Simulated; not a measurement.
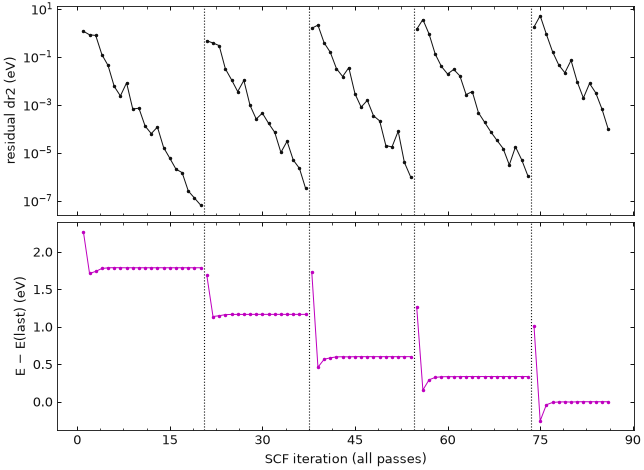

The plot shows the SCF iterations of a calculation: density residual dr2, Harris–Foulkes energy less its last value. Each stretch between dotted lines is the SCF of one geometry step of a relaxation. The starting density is a sum of atomic densities corrected by a trained network.

Ni$_{8}$Ge$_{3}$C (Pmm2, 12 atoms in the cell); DFT r2SCAN, scalar-relativistic, plane waves, PAW; cutoff 500 eV, 10×6×6 k-mesh, Gaussian smearing of 0.1 eV, no spin polarisation.

**Was self-consistency reached?**

It did not finish: the time limit cut it off after 86 iterations in all. There are 5 passes, of 20, 17, 17, 19 and 13 iterations. In pass 5, the residual is still falling at the last step (down to 10⁻⁴).

Time and hardware: the r2SCAN cell relaxation behind this was stopped at its time limit after 19 min of wall time on 2 threads of virtual AMD Turin (Zen 5). Shared host; development build.
